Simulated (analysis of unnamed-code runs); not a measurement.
# Configuration-coordinate diagram: V_Ca in CaF₂

A Ca vacancy (V_Ca) in CaF₂ (Fm3̄m), in a supercell of 81 atoms, PBE. The upper curve is the defect before it captures an electron that waits at the conduction-band edge, the lower one after the capture. Points are runs on the straight line between the two relaxed structures, lines harmonic fits. The two panels have one scale, with a break between them.

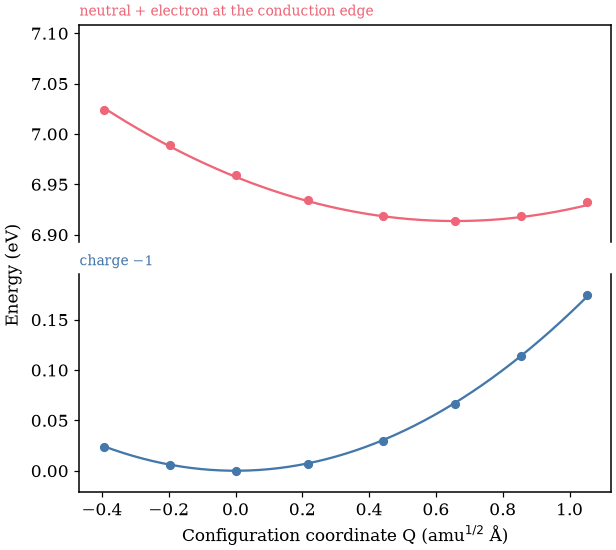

The two minima lie 0.66 amu¹ᐟ² Å apart, and the upper one is 6.91 eV higher. That 6.91 eV is the energy set free when the electron is captured; PBE makes gaps too small as a rule, so the true one is probably larger. The curves stay far apart near the minima, so no thermal barrier can be read off; the rate hangs on how far the vibrational states of the two overlap. The curvatures amount to vibrations of 36 meV below and 29 meV above; with the relaxation energies of 0.07 and 0.05 eV this gives Huang–Rhys factors of 1.8 and 1.6. The diagram follows a single effective mode.

Values given without a source come from calculations.

Measured cost of this study's runs, whether or not they are used above, all on 4 threads of Arm Neoverse V1, shared host:

| run | level | formula | atoms | charge | k-mesh | cutoff | runs | wall time |
| --- | --- | --- | --- | --- | --- | --- | --- | --- |
| relaxation of atoms | PBE, spin-polarised | Ca13F27 | 80 | -1 | 1×1×1 | 420 eV | 1 | 5.7 min |
| relaxation of atoms | PBE | Ca13F27 | 80 | 0 | 1×1×1 | 420 eV | 1 | 2.1 min |
| relaxation of atoms | PBE, spin-polarised | Ca13F27 | 80 | 0 | 1×1×1 | 420 eV | 1 | 4.4 min |
| write-host-input (post-processing) | PBE | CaF2 | 3 | 0 | – | – | 2 | 0.35 to 0.46 s each |
| SCF | PBE | CaF2 | 81 | 0 | 1×1×1 | 420 eV | 2 | 25 to 26 s each |
| SCF and fields at the nuclei, from a saved state | PBE, spin-polarised | Ca13F27 | 80 | -1 | 1×1×1 | 420 eV | 1 | 26 s |
| SCF, from a saved state | PBE | Ca13F27 | 80 | 0 | 1×1×1 | 420 eV | 2 | 11 to 32 s each |
| SCF and fields at the nuclei, from a saved state | PBE, spin-polarised | Ca13F27 | 80 | 0 | 1×1×1 | 420 eV | 1 | 29 s |
| SCF and bands | PBE | CaF2 | 3 | 0 | 9×9×9 | 420 eV | 1 | 1.1 s |
| place-levels (post-processing) | PBE | Ca13F27 | 80 | 0 | – | – | 1 | 0.39 s |
| SCF, from a saved state | PBE, spin-polarised | Ca13F27 | 80 | 0 | 1×1×1 | 420 eV | 8 | 16 to 81 s each |
| SCF, from a saved state | PBE, spin-polarised | Ca13F27 | 80 | -1 | 1×1×1 | 420 eV | 8 | 15 to 71 s each |

Each time is that of one step. Some steps read the files of earlier runs, which need not all be listed here.
